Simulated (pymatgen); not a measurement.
# Ag seen with X-rays and with neutrons

Silver (Ag) (space group Fm3̄m, No. 225), a = 4.085 Å. The two patterns below are simulations from the same structure, for X-rays of 0.6887 Å and neutrons of 1.1545 Å (without magnetic scattering). The axis d doesn’t depend on the wavelength, so lines of the same planes stand at the same place.

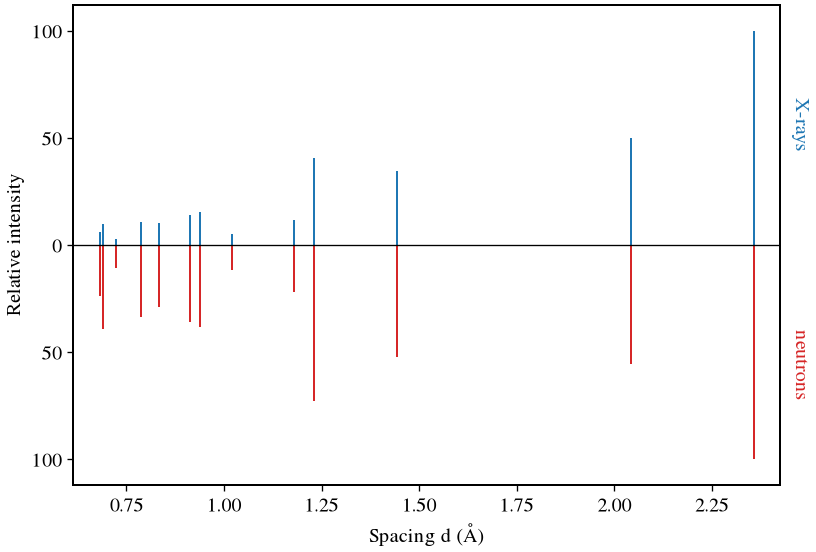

(111), at d = 2.359 Å, is the strongest line with both in the range shown. (311) goes from 41 % with X-rays to 73 % with neutrons. The X-ray pattern was computed with the atoms at rest, the neutron pattern with a B factor of 0.9 Å². Both patterns are scaled to their strongest line in the range shown; lines under about 2 % are missing.

What the underlying runs cost (pymatgen, Ag), all on 1 thread of Arm Neoverse N1, shared host:

| run | wall time |
| --- | --- |
| X-ray powder pattern | 2.6 s |
| neutron powder pattern | 3.4 s |
